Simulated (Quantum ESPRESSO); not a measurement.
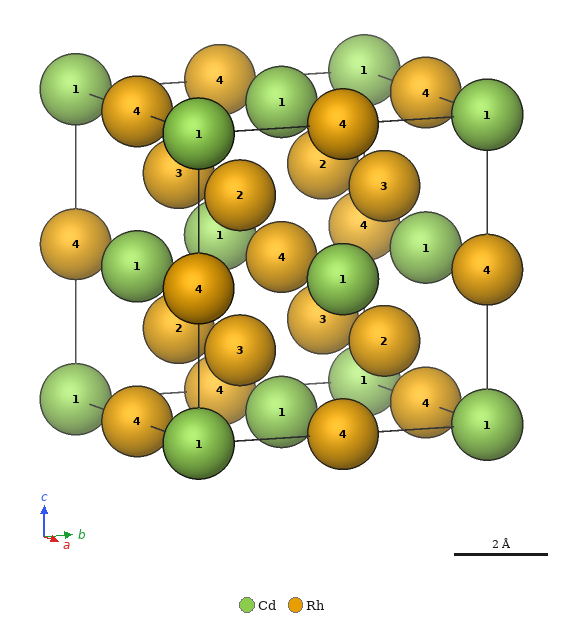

**Figure 1.** The structure (spheres-only view of the cell 4 times as large as that of the calculation, set on its symmetry axes, seen slightly off an axis; atoms are numbered from 1 in the order of the input). An atom can appear more than once, as a periodic image.

Fields calculation of CdRh₃ (part 1 of 3)

The run: fields calculation of CdRh₃ (Fm-3m, 4 atoms in the cell). Method and program: Kohn-Sham DFT of a periodic cell, BLYP with D3(BJ) two-body, JTH 2.0 LDA, no spin polarisation (Quantum ESPRESSO 7.5).

The structure was made by swapping elements on the sites of another compound; it need not be a known phase.

## Input file
```
&CONTROL
  calculation = 'scf'
  prefix = 'pwscf'
  outdir = './tmp'
  pseudo_dir = './pseudo'
  tprnfor = .true.
  tstress = .true.
  disk_io = 'low'
/
&SYSTEM
  ibrav = 0
  A = 4.77582145
  nat = 4
  ntyp = 2
  ecutwfc = 36
  ecutrho = 216
  nbnd = 42
  input_dft = 'blyp'
  occupations = 'smearing'
  smearing = 'gaussian'
  degauss = 0.00734986
  vdw_corr = 'grimme-d3'
  dftd3_version = 4
  dftd3_threebody = .false.
/
&ELECTRONS
  conv_thr = 8d-10
  electron_maxstep = 120
  mixing_beta = 0.5
  mixing_ndim = 2
/
ATOMIC_SPECIES
Cd   112.4140 Cd.LDA_PW-JTH.UPF
Rh   102.9055 Rh.LDA_PW-JTH.UPF
CELL_PARAMETERS alat
   0.0000000000    0.7071067806    0.7071067806
   0.7071067806    0.0000000000    0.7071067806
   0.7071067806    0.7071067806    0.0000000000
ATOMIC_POSITIONS alat
Cd     0.0000000000    0.0000000000    0.0000000000
Rh     0.3535533903    0.3535533903    0.3535533903
Rh     1.0606601708    1.0606601708    1.0606601708
Rh     0.7071067806    0.7071067806    0.7071067806
K_POINTS automatic
7 7 7 1 1 1
```

## File pp_density.in
```
&INPUTPP
  prefix = 'pwscf'
  outdir = './tmp'
  filplot = 'density.dat'
  plot_num = 0
/
&PLOT
  nfile = 1
  filepp(1) = 'density.dat'
  iflag = 3
  output_format = 6
  fileout = 'density.cube'
/
```

## File pp_potential.in
```
&INPUTPP
  prefix = 'pwscf'
  outdir = './tmp'
  filplot = 'potential.dat'
  plot_num = 11
/
&PLOT
  nfile = 1
  filepp(1) = 'potential.dat'
  iflag = 3
  output_format = 6
  fileout = 'potential.cube'
/
```

## File pp_potential_ks.in
```
&INPUTPP
  prefix = 'pwscf'
  outdir = './tmp'
  filplot = 'potential_ks.dat'
  plot_num = 1
/
&PLOT
  nfile = 1
  filepp(1) = 'potential_ks.dat'
  iflag = 3
  output_format = 6
  fileout = 'potential_ks.cube'
/
```

Run as:
```bash
OMP_NUM_THREADS=1 pw.x -in pw.in > pw.out
OMP_NUM_THREADS=1 pp.x -in pp_density.in > pp_density.out
OMP_NUM_THREADS=1 pp.x -in pp_potential.in > pp_potential.out
OMP_NUM_THREADS=1 pp.x -in pp_potential_ks.in > pp_potential_ks.out
```

## Log
```
This program is part of the open-source Quantum ESPRESSO suite
     for quantum simulation of materials; please cite
         "P. Giannozzi et al., J. Phys.:Condens. Matter 21 395502 (2009);
         "P. Giannozzi et al., J. Phys.:Condens. Matter 29 465901 (2017);
         "P. Giannozzi et al., J. Chem. Phys. 152 154105 (2020);
          URL
     in publications or presentations arising from this work. More details at

     file Cd.LDA_PW-JTH.UPF: wavefunction(s)  0S 5P 0P 4D 0D renormalized
     file Rh.LDA_PW-JTH.UPF: wavefunction(s)  4P 0P 4D 0D renormalized

     IMPORTANT: XC functional enforced from input :
     Exchange-correlation= BLYP
                           (   1   3   1   3   0   0   0)
     Any further DFT definition will be discarded
     Please, verify this is what you really want

     Message from routine setup:
     using ibrav=0 with symmetry is DISCOURAGED, use correct ibrav instead

     G-vector sticks info
     --------------------
     sticks:   dense  smooth     PW     G-vecs:    dense   smooth      PW
     Sum        1213     805    253                27941    15089    2685

     Using Slab Decomposition

     bravais-lattice index     =            0
     lattice parameter (alat)  =       9.0250  a.u.
     unit-cell volume          =     519.7875 (a.u.)^3
     number of atoms/cell      =            4
     number of atomic types    =            2
     number of electrons       =        63.00
     number of Kohn-Sham states=           42
     kinetic-energy cutoff     =      36.0000  Ry
     charge density cutoff     =     216.0000  Ry
     scf convergence threshold =      8.0E-10
     mixing beta               =       0.5000
     number of iterations used =            2  plain     mixing
     Exchange-correlation= BLYP
                           (   1   3   1   3   0   0   0)

     celldm(1)=   9.024995  celldm(2)=   0.000000  celldm(3)=   0.000000
     celldm(4)=   0.000000  celldm(5)=   0.000000  celldm(6)=   0.000000

     crystal axes: (cart. coord. in units of alat)
               a(1) = (   0.000000   0.707107   0.707107 )
               a(2) = (   0.707107   0.000000   0.707107 )
               a(3) = (   0.707107   0.707107   0.000000 )

     reciprocal axes: (cart. coord. in units 2 pi/alat)
               b(1) = ( -0.707107  0.707107  0.707107 )
               b(2) = (  0.707107 -0.707107  0.707107 )
               b(3) = (  0.707107  0.707107 -0.707107 )

     PseudoPot. # 1 for Cd read from file:
     Cd.LDA_PW-JTH.UPF
     Pseudo is Projector augmented-wave + core cor, Zval = 12.0
     Generated using ATOMPAW code
     Shape of augmentation charge: BESSEL
     Using radial grid of 1087 points,  6 beta functions with:
                l(1) =   0
                l(2) =   0
                l(3) =   1
                l(4) =   1
                l(5) =   2
                l(6) =   2
     Q(r) pseudized with 0 coefficients

     PseudoPot. # 2 for Rh read from file:
     Rh.LDA_PW-JTH.UPF
     Pseudo is Projector augmented-wave + core cor, Zval = 17.0
     Generated using ATOMPAW code
     Shape of augmentation charge: SINC**2
     Using radial grid of 1082 points,  6 beta functions with:
                l(1) =   0
                l(2) =   0
                l(3) =   1
                l(4) =   1
                l(5) =   2
                l(6) =   2
     Q(r) pseudized with 0 coefficients

     atomic species   valence    mass     pseudopotential
     Cd               12.00   112.41400     Cd( 1.00)
     Rh               17.00   102.90550     Rh( 1.00)

     48 Sym. Ops., with inversion, found

   Cartesian axes

     site n.     atom                  positions (alat units)
         1        Cd     tau(   1) = (   0.0000000   0.0000000   0.0000000  )
         2        Rh     tau(   2) = (   0.3535534   0.3535534   0.3535534  )
         3        Rh     tau(   3) = (   1.0606602   1.0606602   1.0606602  )
         4        Rh     tau(   4) = (   0.7071068   0.7071068   0.7071068  )

     --------------------------------------------
     DFT-D3 Dispersion Correction (no 3-body):
     --------------------------------------------
       Reference C6 values for interpolation:

         atom   Coordination number   C6
         Rh         0.000          1427.89
         Rh         1.900           664.49
         Rh         2.970           489.32
         Cd         0.000           936.38
         Cd         1.954           526.90

       Values used:

         atom   Coordination number  R0_AB[au]  C6      C8
         Cd         7.800            3.271    526.90  49267.81
         Rh         6.537            3.210    489.32  46978.60
         Rh         6.537            3.210    489.32  46978.60
         Rh         6.526            3.210    489.32  46978.60

         Molecular C6 ( Ry / a.u.^6 ) =      7974.75

     number of k points=    44  Gaussian smearing, width (Ry)=  0.0073
                       cart. coord. in units 2pi/alat
        k(    1) = (   0.0505076   0.0505076   0.0505076), wk =   0.0116618
        k(    2) = (   0.1515229   0.1515229  -0.0505076), wk =   0.0349854
        k(    3) = (   0.2525381   0.2525381  -0.1515229), wk =   0.0349854
        k(    4) = (  -0.3535534  -0.3535534   0.4545686), wk =   0.0349854
        k(    5) = (  -0.2525381  -0.2525381   0.3535534), wk =   0.0349854
        k(    6) = (  -0.1515229  -0.1515229   0.2525381), wk =   0.0349854
        k(    7) = (  -0.0505076  -0.0505076   0.1515229), wk =   0.0349854
        k(    8) = (   0.2525381   0.0505076   0.0505076), wk =   0.0349854
        k(    9) = (   0.3535534   0.1515229  -0.0505076), wk =   0.0699708
        k(   10) = (  -0.2525381  -0.4545686   0.5555839), wk =   0.0699708
        k(   11) = (  -0.1515229  -0.3535534   0.4545686), wk =   0.0699708
        k(   12) = (  -0.0505076  -0.2525381   0.3535534), wk =   0.0699708
        k(   13) = (   0.0505076  -0.1515229   0.2525381), wk =   0.0699708
        k(   14) = (   0.4545686   0.0505076   0.0505076), wk =   0.0349854
        k(   15) = (  -0.1515229  -0.5555839   0.6565992), wk =   0.0699708
        k(   16) = (  -0.0505076  -0.4545686   0.5555839), wk =   0.0699708
        k(   17) = (   0.0505076  -0.3535534   0.4545686), wk =   0.0699708
        k(   18) = (   0.1515229  -0.2525381   0.3535534), wk =   0.0699708
        k(   19) = (  -0.7576144   0.0505076   0.0505076), wk =   0.0349854
        k(   20) = (  -0.6565992   0.1515229  -0.0505076), wk =   0.0699708
        k(   21) = (  -0.5555839   0.2525381  -0.1515229), wk =   0.0699708
        k(   22) = (  -0.4545686   0.3535534  -0.2525381), wk =   0.0349854
        k(   23) = (  -0.5555839   0.0505076   0.0505076), wk =   0.0349854
        k(   24) = (  -0.4545686   0.1515229  -0.0505076), wk =   0.0699708
        k(   25) = (  -0.3535534   0.0505076   0.0505076), wk =   0.0349854
        k(   26) = (   0.1515229   0.1515229   0.1515229), wk =   0.0116618
        k(   27) = (   0.2525381   0.2525381   0.0505076), wk =   0.0349854
        k(   28) = (  -0.3535534  -0.3535534   0.6565992), wk =   0.0349854
        k(   29) = (  -0.2525381  -0.2525381   0.5555839), wk =   0.0349854
        k(   30) = (  -0.1515229  -0.1515229   0.4545686), wk =   0.0349854
        k(   31) = (   0.3535534   0.1515229   0.1515229), wk =   0.0349854
        k(   32) = (  -0.2525381  -0.4545686   0.7576144), wk =   0.0699708
        k(   33) = (  -0.1515229  -0.3535534   0.6565992), wk =   0.0699708
        k(   34) = (  -0.0505076  -0.2525381   0.5555839), wk =   0.0699708
        k(   35) = (  -0.8586297   0.1515229   0.1515229), wk =   0.0349854
        k(   36) = (  -0.7576144   0.2525381   0.0505076), wk =   0.0699708
        k(   37) = (  -0.6565992   0.3535534  -0.0505076), wk =   0.0349854
        k(   38) = (  -0.6565992   0.1515229   0.1515229), wk =   0.0349854
        k(   39) = (   0.2525381   0.2525381   0.2525381), wk =   0.0116618
        k(   40) = (  -0.3535534  -0.3535534   0.8586297), wk =   0.0349854
        k(   41) = (  -0.2525381  -0.2525381   0.7576144), wk =   0.0349854
        k(   42) = (  -0.9596449   0.2525381   0.2525381), wk =   0.0349854
        k(   43) = (  -0.8586297   0.3535534   0.1515229), wk =   0.0349854
        k(   44) = (  -0.3535534  -0.3535534  -0.3535534), wk =   0.0058309

     Dense  grid:    27941 G-vectors     FFT dimensions: (  45,  45,  45)

     Smooth grid:    15089 G-vectors     FFT dimensions: (  36,  36,  36)

     Initial potential from superposition of free atoms

     starting charge      62.9984, renormalised to      63.0000
     Starting wfcs are   72 randomized atomic wfcs

     Self-consistent Calculation

     iteration #  1     ecut=    36.00 Ry     beta= 0.50
     Davidson diagonalization with overlap
     ethr =  1.00E-02,  avg # of iterations =  7.2

     Threshold (ethr) on eigenvalues was too large:
     Diagonalizing with lowered threshold

     Davidson diagonalization with overlap
     ethr =  1.81E-04,  avg # of iterations =  5.0

     total energy              =   -1796.27372177 Ry
     estimated scf accuracy    <       0.12338049 Ry

     iteration #  2     ecut=    36.00 Ry     beta= 0.50
     Davidson diagonalization with overlap
     ethr =  1.96E-04,  avg # of iterations =  2.0

     total energy              =   -1796.26357821 Ry
     estimated scf accuracy    <       0.12853121 Ry

     iteration #  3     ecut=    36.00 Ry     beta= 0.50
     Davidson diagonalization with overlap
     ethr =  1.96E-04,  avg # of iterations =  2.0

     total energy              =   -1796.26543608 Ry
     estimated scf accuracy    <       0.65897527 Ry

     iteration #  4     ecut=    36.00 Ry     beta= 0.50
     Davidson diagonalization with overlap
     ethr =  1.96E-04,  avg # of iterations =  1.6

     total energy              =   -1796.30468914 Ry
     estimated scf accuracy    <       0.00414137 Ry

     iteration #  5     ecut=    36.00 Ry     beta= 0.50
     Davidson diagonalization with overlap
     c_bands:  4 eigenvalues not converged
     ethr =  6.57E-06,  avg # of iterations =  7.1

     total energy              =   -1796.30543664 Ry
     estimated scf accuracy    <       0.00053418 Ry

     iteration #  6     ecut=    36.00 Ry     beta= 0.50
     Davidson diagonalization with overlap
     ethr =  8.48E-07,  avg # of iterations =  6.7

     total energy              =   -1796.30556277 Ry
     estimated scf accuracy    <       0.00020192 Ry

     iteration #  7     ecut=    36.00 Ry     beta= 0.50
     Davidson diagonalization with overlap
     ethr =  3.21E-07,  avg # of iterations =  2.0

     total energy              =   -1796.30549498 Ry
     estimated scf accuracy    <       0.00154722 Ry

     iteration #  8     ecut=    36.00 Ry     beta= 0.50
     Davidson diagonalization with overlap
     ethr =  3.21E-07,  avg # of iterations =  2.0

     total energy              =   -1796.30559564 Ry
     estimated scf accuracy    <       0.00012935 Ry

     iteration #  9     ecut=    36.00 Ry     beta= 0.50
     Davidson diagonalization with overlap
     ethr =  2.05E-07,  avg # of iterations =  1.2

     total energy              =   -1796.30561398 Ry
     estimated scf accuracy    <       0.00000876 Ry

     iteration # 10     ecut=    36.00 Ry     beta= 0.50
     Davidson diagonalization with overlap
     c_bands:  1 eigenvalues not converged
     ethr =  1.39E-08,  avg # of iterations =  8.3

     total energy              =   -1796.30561931 Ry
     estimated scf accuracy    <       0.00000165 Ry

     iteration # 11     ecut=    36.00 Ry     beta= 0.50
     Davidson diagonalization with overlap
     ethr =  2.61E-09,  avg # of iterations =  2.4

     total energy              =   -1796.30561989 Ry
     estimated scf accuracy    <       0.00000321 Ry

     iteration # 12     ecut=    36.00 Ry     beta= 0.50
     Davidson diagonalization with overlap
     ethr =  2.61E-09,  avg # of iterations =  7.2

     total energy              =   -1796.30562038 Ry
     estimated scf accuracy    <       0.00000020 Ry

     iteration # 13     ecut=    36.00 Ry     beta= 0.50
     Davidson diagonalization with overlap
     ethr =  3.16E-10,  avg # of iterations =  7.1

     total energy              =   -1796.30562041 Ry
     estimated scf accuracy    <       0.00000008 Ry

     iteration # 14     ecut=    36.00 Ry     beta= 0.50
     Davidson diagonalization with overlap
     ethr =  1.27E-10,  avg # of iterations =  1.3

     total energy              =   -1796.30562044 Ry
     estimated scf accuracy    <          2.0E-09 Ry
```

Run time: the Quantum ESPRESSO run behind this (4 atoms in its input) took 2.6 min of wall time on one thread of Intel Xeon Platinum 8488C (Sapphire Rapids). The host was shared with other jobs, which can slow a run.
